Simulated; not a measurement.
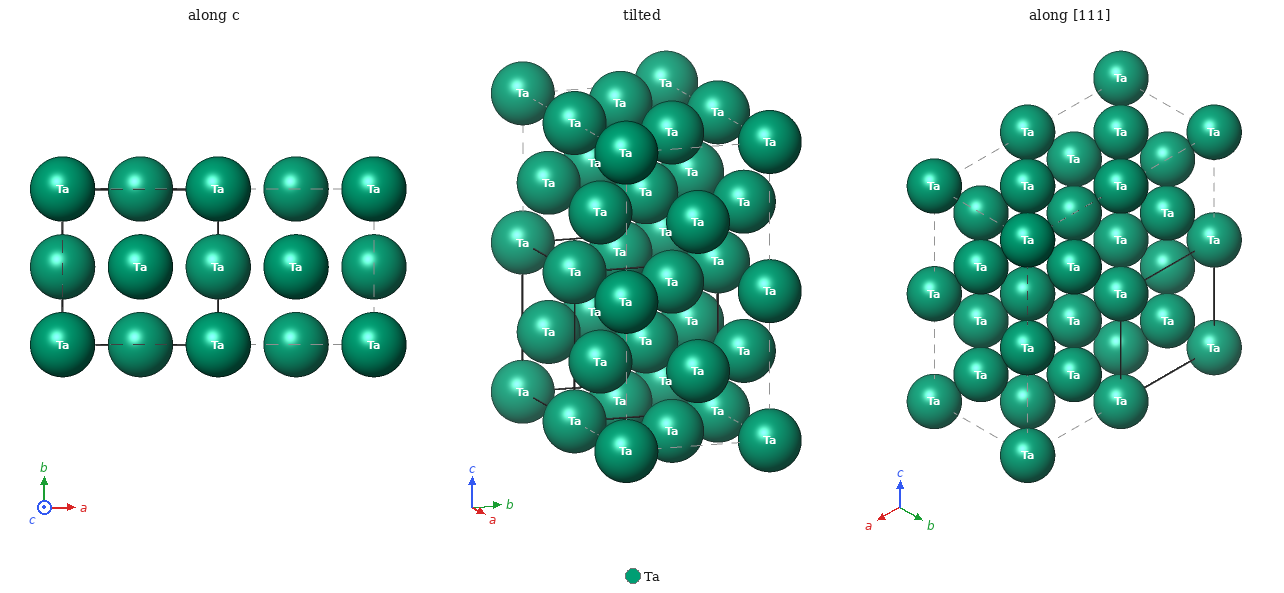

Shown here is a spheres-only view of the crystal, taken along the c axis, slightly off an axis and along [111]. The solid frame is a single conventional unit cell within a 2×1×2 block. Cell: a = 4.100 Å, b = 4.100 Å, c = 4.100 Å, α = 90.00°, β = 90.00°, γ = 90.00°.

Give a description of the structure.

- The element is tantalum.
- It is face-centred cubic, space group Fm-3m (No. 225).
- It belongs to the family called face-centred cubic (Cu type).
- The cell holds four atoms.
- Ta sits among twelve Ta in a cuboctahedral arrangement at about 2.9 Å.

It goes back to a structure as deposited in the Crystallography Open Database. It was relaxed with DFT LDA, scalar-relativistic, plane waves, PAW under a constraint or pressure on the cell, so some stress remains.

At this level of theory the cell isn't at rest (compressed, at 7 GPa), so its distances can differ from those at equilibrium, the more so the softer the solid.

Timing: the LDA cell relaxation behind this needed 16 s of wall time on one thread of Intel Xeon Platinum 8375C (Ice Lake), with a peak memory of 0.41 GiB. The host was shared with other jobs. The program was a development build.
